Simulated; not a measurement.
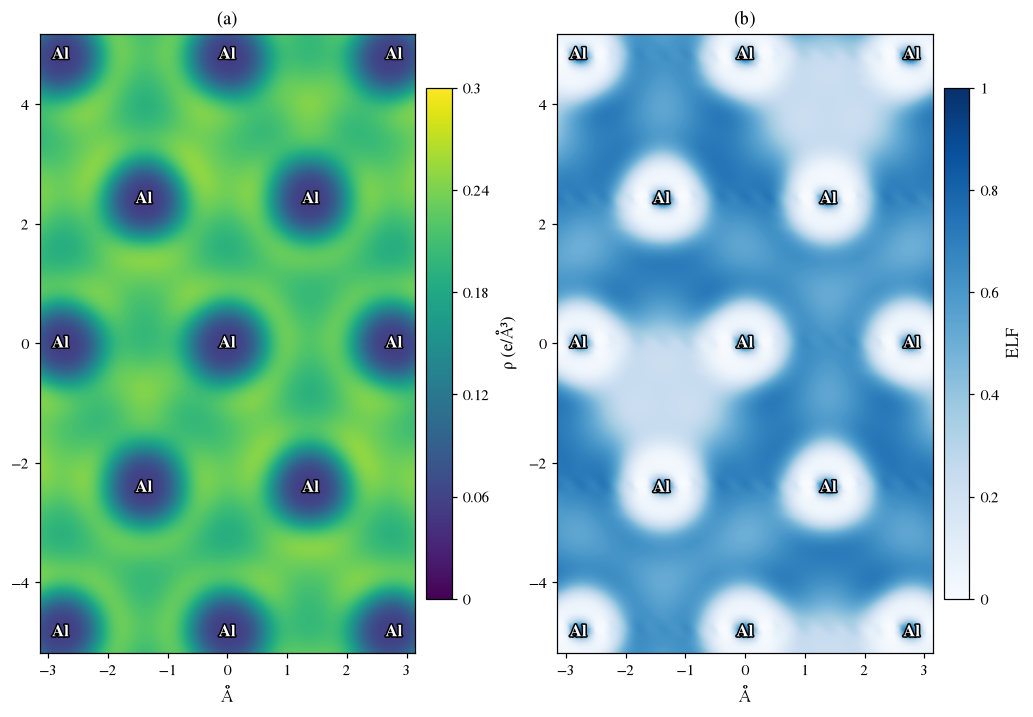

The picture shows: Al8O (distorted or defective cell). (a) valence electron density; (b) ELF on the (11̄0) plane of the calculation cell.

Not relaxed (largest force 1.4 eV/Å); computed pressure about 6 GPa in this cell; PAW files of the earlier set (soft_1).

All numbers below come from DFT PBEsol+D3(BJ), scalar-relativistic, plane waves, PAW.

Core electrons are frozen (PAW), and the valence fields are smoothed inside the atomic spheres.

What does the map show?

The plane passes through Al nuclei. Between the atoms the lowest density in this plane is 0.19 e/Å³.

Does the calculation give a band gap?

It is gapless in this calculation (a metal or semimetal).

The PBEsol+D3(BJ) single point behind this (9 atoms in its input) took 8.3 s (wall time) on 4 threads of Intel Xeon Platinum 8488C (Sapphire Rapids), with a peak memory of 0.72 GiB. The host was shared with other jobs. The program was a development build.
